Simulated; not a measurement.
**GaP: relaxing cell and atoms**

Aim: for GaP, one run (relaxing cell and atoms).

Computed with an electronic-structure code (DFT PBE, scalar-relativistic, plane waves, PAW, unless a step's input says otherwise).

**Experimental background.**

From “Selective Growth of GaP Crystals on CMOS-Compatible Si Nanotip Wafers by Gas Source Molecular Beam Epitaxy”, 2024, pmc:10995952, for a bulk crystal of GaP: lattice constant a 5.4505 Å.

The results are compared with them further down.

## 1. The starting structure

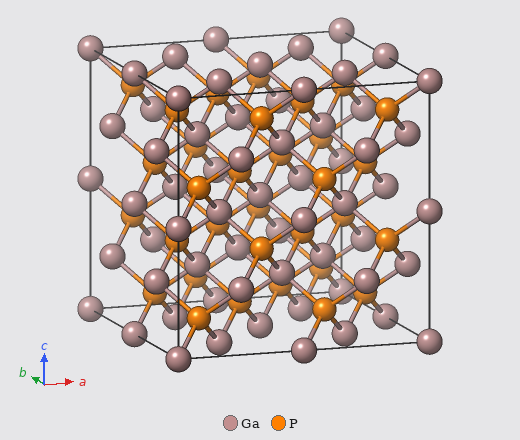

The starting structure, seen slightly off an axis (gallium pink, phosphorus orange). Atoms on the faces are drawn again on the opposite ones.

As a file:

```cif
data_structure
_symmetry_space_group_name_H-M 'P 1'
_symmetry_Int_Tables_number 1
_cell_length_a 10.9010
_cell_length_b 10.9010
_cell_length_c 10.9010
_cell_angle_alpha 90.000
_cell_angle_beta 90.000
_cell_angle_gamma 90.000
_cell_volume 1295.39
loop_
_atom_site_label
_atom_site_type_symbol
_atom_site_fract_x
_atom_site_fract_y
_atom_site_fract_z
_atom_site_occupancy
Ga1 Ga 0.00000 0.00000 0.00000 1
Ga2 Ga 0.00000 0.00000 0.50000 1
Ga3 Ga 0.00000 0.50000 0.00000 1
Ga4 Ga 0.00000 0.50000 0.50000 1
Ga5 Ga 0.50000 0.00000 0.00000 1
Ga6 Ga 0.50000 0.00000 0.50000 1
Ga7 Ga 0.50000 0.50000 0.00000 1
Ga8 Ga 0.50000 0.50000 0.50000 1
Ga9 Ga 0.00000 0.25000 0.25000 1
Ga10 Ga 0.00000 0.25000 0.75000 1
Ga11 Ga 0.00000 0.75000 0.25000 1
Ga12 Ga 0.00000 0.75000 0.75000 1
Ga13 Ga 0.50000 0.25000 0.25000 1
Ga14 Ga 0.50000 0.25000 0.75000 1
Ga15 Ga 0.50000 0.75000 0.25000 1
Ga16 Ga 0.50000 0.75000 0.75000 1
Ga17 Ga 0.25000 0.00000 0.25000 1
Ga18 Ga 0.25000 0.00000 0.75000 1
Ga19 Ga 0.25000 0.50000 0.25000 1
Ga20 Ga 0.25000 0.50000 0.75000 1
Ga21 Ga 0.75000 0.00000 0.25000 1
Ga22 Ga 0.75000 0.00000 0.75000 1
Ga23 Ga 0.75000 0.50000 0.25000 1
Ga24 Ga 0.75000 0.50000 0.75000 1
Ga25 Ga 0.25000 0.25000 0.00000 1
Ga26 Ga 0.25000 0.25000 0.50000 1
Ga27 Ga 0.25000 0.75000 0.00000 1
Ga28 Ga 0.25000 0.75000 0.50000 1
Ga29 Ga 0.75000 0.25000 0.00000 1
Ga30 Ga 0.75000 0.25000 0.50000 1
Ga31 Ga 0.75000 0.75000 0.00000 1
Ga32 Ga 0.75000 0.75000 0.50000 1
P1 P 0.12500 0.12500 0.12500 1
P2 P 0.12500 0.12500 0.62500 1
P3 P 0.12500 0.62500 0.12500 1
P4 P 0.12500 0.62500 0.62500 1
P5 P 0.62500 0.12500 0.12500 1
P6 P 0.62500 0.12500 0.62500 1
P7 P 0.62500 0.62500 0.12500 1
P8 P 0.62500 0.62500 0.62500 1
P9 P 0.12500 0.37500 0.37500 1
P10 P 0.12500 0.37500 0.87500 1
P11 P 0.12500 0.87500 0.37500 1
P12 P 0.12500 0.87500 0.87500 1
P13 P 0.62500 0.37500 0.37500 1
P14 P 0.62500 0.37500 0.87500 1
P15 P 0.62500 0.87500 0.37500 1
P16 P 0.62500 0.87500 0.87500 1
P17 P 0.37500 0.12500 0.37500 1
P18 P 0.37500 0.12500 0.87500 1
P19 P 0.37500 0.62500 0.37500 1
P20 P 0.37500 0.62500 0.87500 1
P21 P 0.87500 0.12500 0.37500 1
P22 P 0.87500 0.12500 0.87500 1
P23 P 0.87500 0.62500 0.37500 1
P24 P 0.87500 0.62500 0.87500 1
P25 P 0.37500 0.37500 0.12500 1
P26 P 0.37500 0.37500 0.62500 1
P27 P 0.37500 0.87500 0.12500 1
P28 P 0.37500 0.87500 0.62500 1
P29 P 0.87500 0.37500 0.12500 1
P30 P 0.87500 0.37500 0.62500 1
P31 P 0.87500 0.87500 0.12500 1
P32 P 0.87500 0.87500 0.62500 1
```

## 2. Relaxing cell and atoms: GaP, no spin

input.yaml

```yaml
crystal:
  lattice:
    - [10.901, 0.0, 0.0]
    - [0.0, 10.901, 0.0]
    - [0.0, 0.0, 10.901]
  atoms:
    - { symbol: Ga, position: [0.0, 0.0, 0.0] }
    - { symbol: Ga, position: [0.0, 0.0, 0.5] }
    - { symbol: Ga, position: [0.0, 0.5, 0.0] }
    - { symbol: Ga, position: [0.0, 0.5, 0.5] }
    - { symbol: Ga, position: [0.5, 0.0, 0.0] }
    - { symbol: Ga, position: [0.5, 0.0, 0.5] }
    - { symbol: Ga, position: [0.5, 0.5, 0.0] }
    - { symbol: Ga, position: [0.5, 0.5, 0.5] }
    - { symbol: Ga, position: [0.0, 0.25, 0.25] }
    - { symbol: Ga, position: [0.0, 0.25, 0.75] }
    - { symbol: Ga, position: [0.0, 0.75, 0.25] }
    - { symbol: Ga, position: [0.0, 0.75, 0.75] }
    - { symbol: Ga, position: [0.5, 0.25, 0.25] }
    - { symbol: Ga, position: [0.5, 0.25, 0.75] }
    - { symbol: Ga, position: [0.5, 0.75, 0.25] }
    - { symbol: Ga, position: [0.5, 0.75, 0.75] }
    - { symbol: Ga, position: [0.25, 0.0, 0.25] }
    - { symbol: Ga, position: [0.25, 0.0, 0.75] }
    - { symbol: Ga, position: [0.25, 0.5, 0.25] }
    - { symbol: Ga, position: [0.25, 0.5, 0.75] }
    - { symbol: Ga, position: [0.75, 0.0, 0.25] }
    - { symbol: Ga, position: [0.75, 0.0, 0.75] }
    - { symbol: Ga, position: [0.75, 0.5, 0.25] }
    - { symbol: Ga, position: [0.75, 0.5, 0.75] }
    - { symbol: Ga, position: [0.25, 0.25, 0.0] }
    - { symbol: Ga, position: [0.25, 0.25, 0.5] }
    - { symbol: Ga, position: [0.25, 0.75, 0.0] }
    - { symbol: Ga, position: [0.25, 0.75, 0.5] }
    - { symbol: Ga, position: [0.75, 0.25, 0.0] }
    - { symbol: Ga, position: [0.75, 0.25, 0.5] }
    - { symbol: Ga, position: [0.75, 0.75, 0.0] }
    - { symbol: Ga, position: [0.75, 0.75, 0.5] }
    - { symbol: P, position: [0.125, 0.125, 0.125] }
    - { symbol: P, position: [0.125, 0.125, 0.625] }
    - { symbol: P, position: [0.125, 0.625, 0.125] }
    - { symbol: P, position: [0.125, 0.625, 0.625] }
    - { symbol: P, position: [0.625, 0.125, 0.125] }
    - { symbol: P, position: [0.625, 0.125, 0.625] }
    - { symbol: P, position: [0.625, 0.625, 0.125] }
    - { symbol: P, position: [0.625, 0.625, 0.625] }
    - { symbol: P, position: [0.125, 0.375, 0.375] }
    - { symbol: P, position: [0.125, 0.375, 0.875] }
    - { symbol: P, position: [0.125, 0.875, 0.375] }
    - { symbol: P, position: [0.125, 0.875, 0.875] }
    - { symbol: P, position: [0.625, 0.375, 0.375] }
    - { symbol: P, position: [0.625, 0.375, 0.875] }
    - { symbol: P, position: [0.625, 0.875, 0.375] }
    - { symbol: P, position: [0.625, 0.875, 0.875] }
    - { symbol: P, position: [0.375, 0.125, 0.375] }
    - { symbol: P, position: [0.375, 0.125, 0.875] }
    - { symbol: P, position: [0.375, 0.625, 0.375] }
    - { symbol: P, position: [0.375, 0.625, 0.875] }
    - { symbol: P, position: [0.875, 0.125, 0.375] }
    - { symbol: P, position: [0.875, 0.125, 0.875] }
    - { symbol: P, position: [0.875, 0.625, 0.375] }
    - { symbol: P, position: [0.875, 0.625, 0.875] }
    - { symbol: P, position: [0.375, 0.375, 0.125] }
    - { symbol: P, position: [0.375, 0.375, 0.625] }
    - { symbol: P, position: [0.375, 0.875, 0.125] }
    - { symbol: P, position: [0.375, 0.875, 0.625] }
    - { symbol: P, position: [0.875, 0.375, 0.125] }
    - { symbol: P, position: [0.875, 0.375, 0.625] }
    - { symbol: P, position: [0.875, 0.875, 0.125] }
    - { symbol: P, position: [0.875, 0.875, 0.625] }
scf:
  occupations: { method: fixed }
output:
  forces: true
  stress: true
  eigenvalues: true
hamiltonian:
  xc: pbe
kpoints:
  mp_grid: { grid: [2, 2, 2] }
relax:
  f_tol: 0.01
  cell: { stress_tol: 0.05 }
```

On the command line:

```bash
> dft run input.yaml --threads 8 --pin off --max-ram 24576MiB --backend cpu --events-out ev --progress --plain --runs-dir out
```

The log of the run:

```text
Warning: RAYON_NUM_THREADS=8 ignored (pool sized by the plan → 8); use --threads N
Engine: dft, aarch64-unknown-linux-gnu
Pseudopotentials: kind: paw
Pseudopotential: Ga, paw, valence charge 13, recommended cutoff 420 eV (normal), Ga.paw
Pseudopotential: P, paw, valence charge 5, recommended cutoff 420 eV (normal), P.paw
Functional definition: PBE
  parameter kappa = 0.804
  parameter beta = 0.06672455060314922
  exchange = pbe_x(kappa = kappa, mu = beta*pi^2/3)
  correlation = pbe_c(beta = beta)
Crystal: 64 atoms, lattice volume = 1295.385 Å³
Basis set: ecut = 420 eV, 25341 PW (Γ), exchange–correlation on 150×150×150 points (8 copies of the dense FFT grid, shifted against one another)
Bands: 352, of which v1, the nominal top of the filled ones, is band 288 counted from 1 (287 counted from 0)
Symmetry: 768 space group operations
Space group: F-43m (ITA 216), of the structure as read, at distance tolerance 1.1e-4 Å
k-points: 4 of 8
Non-local potential: Ga, projectors of the file, l = 0: 2, l = 1: 2, l = 2: 3, l = 3: 1
Non-local potential: P, projectors of the file, l = 0: 2, l = 1: 2, l = 2: 2
PAW form: soft (Blöchl's): semilocal exchange-correlation on the pseudo side does not see the compensation charge
PAW one-centre angular grid: Ga, 590 points (default); XC on 64 Gauss nodes
PAW one-centre angular grid: P, 110 points (default); XC on 64 Gauss nodes
Initial density: superposition of atomic densities (neutral atoms: chi_scale 0, normalization atom), corrected by the library's trained network
Initial wavefunctions: pseudopotential atomic-orbital guess
Functional: x = pbe(κ = 0.804, μ = 0.2195149727645171), c = pbe(β = 0.06672455060314922)
SCF iter   1: F=—  HF=-145265.576647 eV  |F-HF|=—  |Δ(HF+E_count)|=         —  Δρ=1.35e-3  dr2=3.85e-2  ethr=1.77e-3  ⟨swp⟩=6.0  Hψ=4649  notcnv=0  defer=231
preconditioner: auto → Resta (q_TF=auto, 2.384 Å⁻¹)  ε∞=4.2  [insulator: Δε(μ)=1.630 eV  Ē_g=13.939 eV  n_scr=304 (ndim 8)  ℏωp=24.8 eV  f_vac=0.013  ε∞_Penn≈4.2]
SCF iter   2: F=—  HF=-145265.514259 eV  |F-HF|=—  |Δ(HF+E_count)|=   6.24e-2  Δρ=8.23e-4  dr2=1.03e-2  ethr=6.68e-6  ⟨swp⟩=3.0  Hψ=3088  notcnv=0  defer=239
SCF iter   3: F=—  HF=-145265.515295 eV  |F-HF|=—  |Δ(HF+E_count)|=   1.04e-3  Δρ=3.59e-4  dr2=2.35e-3  ethr=1.79e-6  ⟨swp⟩=2.0  Hψ=2348  notcnv=0  defer=239
SCF iter   4: F=—  HF=-145265.515834 eV  |F-HF|=—  |Δ(HF+E_count)|=   5.39e-4  Δρ=1.49e-4  dr2=3.59e-4  ethr=4.07e-7  ⟨swp⟩=2.0  Hψ=2337  notcnv=0  defer=239
SCF iter   5: F=—  HF=-145265.516170 eV  |F-HF|=—  |Δ(HF+E_count)|=   3.36e-4  Δρ=3.96e-5  dr2=1.94e-5  ethr=6.23e-8  ⟨swp⟩=2.0  Hψ=2331  notcnv=0  defer=239
SCF iter   6: F=—  HF=-145265.515264 eV  |F-HF|=—  |Δ(HF+E_count)|=   9.06e-4  Δρ=6.39e-6  dr2=3.93e-7  ethr=3.36e-9  ⟨swp⟩=2.2  Hψ=2335  notcnv=0  defer=239
SCF iter   7: F=-145265.515265 eV  HF=-145265.515265 eV  |F-HF|=1.37e-9  |Δ(HF+E_count)|=   1.07e-6  Δρ=8.29e-7  dr2=8.46e-9  ethr=1.74e-11  ⟨swp⟩=16.8  Hψ=8473  notcnv=0
SCF 1 converged in 7 iterations: F = -145265.515265 eV  dr2 = 8.46e-9
relax step   1: F+E_penalty+E_count = -145265.51526503 eV  Δ(F+E_penalty+E_count) = +0.000e0 eV  max|allowed force component| = 3.741e-24 eV/Å  Δτ_max = 0.0000 Å  P = +2.504 GPa  Ω = 1295.385 Å³  (7 SCF iters, dr2 threshold 1.00e-7 eV, accepted)
[... 13 lines left out ...]
relax step   2: F+E_penalty+E_count = -145265.79275703 eV  Δ(F+E_penalty+E_count) = -2.775e-1 eV  max|allowed force component| = 1.013e-23 eV/Å  Δτ_max = 0.0000 Å  P = +0.588 GPa  Ω = 1325.298 Å³  energy of the carried Pulay correction = -7.544e-3 eV  (6 SCF iters, dr2 threshold 6.40e-6 eV, accepted)
[... 23 lines left out ...]
relax step   4: F+E_penalty+E_count = -145265.81860061 eV  Δ(F+E_penalty+E_count) = -1.002e-2 eV  max|allowed force component| = 1.338e-25 eV/Å  Δτ_max = 0.0000 Å  P = +0.033 GPa  Ω = 1334.765 Å³  stress off target by 3.30e-2 GPa  SCF on the basis re-selected at this cell (its energy is not comparable with the rows above)  (7 SCF iters)
[... 1 line left out ...]
SCF converged after 7 iterations
[... 84 lines left out ...]
  atom  64  P     -0.00000000    -0.00000000     0.00000000
  max |Σ_I F_I| component: 5.66e-25 eV/Å
--- Stress (GPa, compression-positive) ---
        0.032973       0.000000      -0.000000
        0.000000       0.032973      -0.000000
       -0.000000      -0.000000       0.032973
  P = ⅓ Tr σ = 0.0330 GPa (0.330 kbar)
--- Band table (eV) ---
[... 4 lines left out ...]
--- Relaxed structure (3 steps of the walk, 3 accepted, 1 SCFs on fresh bases) ---
  F+E_penalty+E_count = -145265.81860061 eV   max|allowed force component| = 1.338e-25 eV/Å   (the final SCF, on the basis selected at the relaxed cell)
  cell:  # Å, volume = 1334.7652 Å³
    - [11.010362625757475, 1.279940942207351e-33, 4.146366676103686e-32]
    - [1.279940942207351e-33, 11.010362625757475, 1.0223478121455576e-32]
    - [4.242663173323048e-32, 9.741995635358767e-33, 11.010362625757475]
  atoms:
    - { symbol: Ga, position: [3.01988068019248e-36, -4.418662524740354e-35, -3.6759404573140966e-35] }
    - { symbol: Ga, position: [6.755902439142463e-35, -6.627095173565284e-35, 0.5] }
    - { symbol: Ga, position: [2.793376149974861e-35, 0.5, 1.4299098177555966e-35] }
    - { symbol: Ga, position: [5.351477301530406e-35, 0.5, 0.5] }
    - { symbol: Ga, position: [0.5, 3.4695828427811564e-35, 2.89184622226419e-35] }
    - { symbol: Ga, position: [0.5, 9.98906005816637e-35, 0.5] }
    - { symbol: Ga, position: [0.5, 0.5, 3.377241314870461e-35] }
    - { symbol: Ga, position: [0.5, 0.5, 0.5] }
    - { symbol: Ga, position: [-3.08254998883874e-35, 0.25, 0.25] }
    - { symbol: Ga, position: [-3.1320096783697334e-35, 0.25, 0.75] }
    - { symbol: Ga, position: [5.231278753716736e-35, 0.75, 0.25] }
    - { symbol: Ga, position: [4.246685864448956e-35, 0.75, 0.75] }
    - { symbol: Ga, position: [0.5, 0.25, 0.25] }
    - { symbol: Ga, position: [0.5, 0.25, 0.75] }
    - { symbol: Ga, position: [0.5, 0.75, 0.25] }
    - { symbol: Ga, position: [0.5, 0.75, 0.75] }
    - { symbol: Ga, position: [0.25, -7.030824267178582e-35, 0.25] }
    - { symbol: Ga, position: [0.25, -1.0644832278953535e-34, 0.75] }
    - { symbol: Ga, position: [0.25, 0.5, 0.25] }
    - { symbol: Ga, position: [0.25, 0.5, 0.75] }
    - { symbol: Ga, position: [0.75, 4.870557304379459e-35, 0.25] }
    - { symbol: Ga, position: [0.75, 1.7120385264246502e-35, 0.75] }
    - { symbol: Ga, position: [0.75, 0.5, 0.25] }
    - { symbol: Ga, position: [0.75, 0.5, 0.75] }
    - { symbol: Ga, position: [0.25, 0.25, 5.333774614688809e-35] }
    - { symbol: Ga, position: [0.25, 0.25, 0.5] }
    - { symbol: Ga, position: [0.25, 0.75, 4.260614374400492e-35] }
    - { symbol: Ga, position: [0.25, 0.75, 0.5] }
    - { symbol: Ga, position: [0.75, 0.25, -7.739219297175217e-36] }
    - { symbol: Ga, position: [0.75, 0.25, 0.5] }
    - { symbol: Ga, position: [0.75, 0.75, -3.0513680988182796e-35] }
    - { symbol: Ga, position: [0.75, 0.75, 0.5] }
    - { symbol: P, position: [0.125, 0.125, 0.125] }
    - { symbol: P, position: [0.125, 0.125, 0.625] }
    - { symbol: P, position: [0.125, 0.625, 0.125] }
    - { symbol: P, position: [0.125, 0.625, 0.625] }
    - { symbol: P, position: [0.625, 0.125, 0.125] }
    - { symbol: P, position: [0.625, 0.125, 0.625] }
    - { symbol: P, position: [0.625, 0.625, 0.125] }
    - { symbol: P, position: [0.625, 0.625, 0.625] }
    - { symbol: P, position: [0.125, 0.375, 0.375] }
    - { symbol: P, position: [0.125, 0.375, 0.8750000000000001] }
    - { symbol: P, position: [0.125, 0.8750000000000001, 0.375] }
    - { symbol: P, position: [0.125, 0.8750000000000001, 0.8750000000000001] }
    - { symbol: P, position: [0.625, 0.375, 0.375] }
    - { symbol: P, position: [0.625, 0.375, 0.8750000000000001] }
    - { symbol: P, position: [0.625, 0.8750000000000001, 0.375] }
    - { symbol: P, position: [0.625, 0.8750000000000001, 0.8750000000000001] }
    - { symbol: P, position: [0.375, 0.125, 0.375] }
    - { symbol: P, position: [0.375, 0.125, 0.8750000000000001] }
    - { symbol: P, position: [0.375, 0.625, 0.375] }
    - { symbol: P, position: [0.375, 0.625, 0.8750000000000001] }
    - { symbol: P, position: [0.8750000000000001, 0.125, 0.375] }
    - { symbol: P, position: [0.8750000000000001, 0.125, 0.8750000000000001] }
    - { symbol: P, position: [0.8750000000000001, 0.625, 0.375] }
    - { symbol: P, position: [0.8750000000000001, 0.625, 0.8750000000000001] }
    - { symbol: P, position: [0.375, 0.375, 0.125] }
    - { symbol: P, position: [0.375, 0.375, 0.625] }
    - { symbol: P, position: [0.375, 0.8750000000000001, 0.125] }
    - { symbol: P, position: [0.375, 0.8750000000000001, 0.625] }
    - { symbol: P, position: [0.8750000000000001, 0.375, 0.125] }
    - { symbol: P, position: [0.8750000000000001, 0.375, 0.625] }
    - { symbol: P, position: [0.8750000000000001, 0.8750000000000001, 0.125] }
    - { symbol: P, position: [0.8750000000000001, 0.8750000000000001, 0.625] }
```

It took 3.3 min on 8 threads of Arm Neoverse N1, shared host; peak memory 8.3 GiB.

Step by step:

| step | E - E(step 1) (eV/cell) | largest force component (eV/Å) | pressure (GPa) | volume (Å³) |
| --- | --- | --- | --- | --- |
| 1 | 0.0000 | 0.0000 | 2.50 | 1295.39 |
| 2 | -0.2775 | 0.0000 | 0.59 | 1325.30 |
| 3 | -0.2933 | 0.0000 | 0.03 | 1334.77 |
| 4 | -0.3033 | 0.0000 | 0.03 | 1334.77 |

Step 1 is the start. Step 4 repeats the geometry before it on a plane-wave basis chosen anew for that cell, so its energy need not be comparable with the rows above.

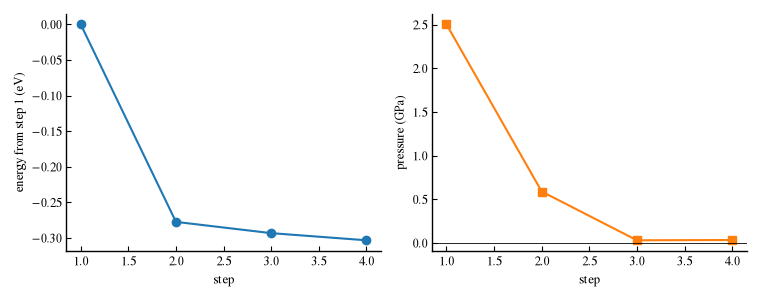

Energy and pressure along the relaxation.

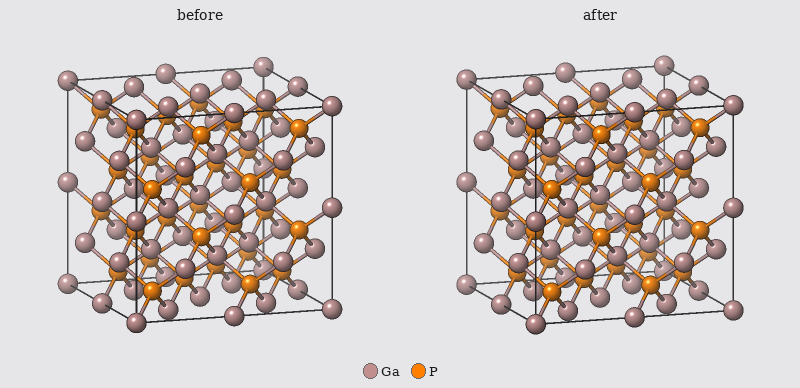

The structure before (left) and after (right) the relaxation, drawn at the same scale.

|  | before | after | change |
| --- | --- | --- | --- |
| a (Å) | 10.901 | 11.010 | +1.0 % |
| b (Å) | 10.901 | 11.010 | +1.0 % |
| c (Å) | 10.901 | 11.010 | +1.0 % |
| volume (Å³/atom) | 20.24 | 20.86 | +3.0 % |
| shortest distance (Å) | 2.360 | 2.384 | +1.0 % |
| space group (0.01 Å) | F-43m | F-43m | same |

Forces and stress were held to the start's 768 operations: a distortion of lower symmetry was not tested.

## 3. Results

```
step  volume (Å³/atom)  pressure (GPa)  energy (eV)  gap on the mesh (eV)     time
   2             20.86             0.0  -145265.819                  1.58  3.3 min
```

```
                           quantity                                                                      value
relaxed cell, step 2 (conventional)  a = 5.505 Å, b = 5.505 Å, c = 5.505 Å, α = 90.00°, β = 90.00°, γ = 90.00°
```

What this shows: A measured lattice constant a of GaP is 5.4505 Å (quoted in “Selective Growth of GaP Crystals on CMOS-Compatible Si Nanotip Wafers by Gas Source Molecular Beam Epitaxy”, 2024, pmc:10995952); the calculated 5.505 Å misses it by +1.0 %. That is the cell relaxed with PBE, without thermal expansion or zero-point motion.

These are semilocal Kohn-Sham gaps, which aren't the measured quantity. Such gaps usually fall short of the measured ones.
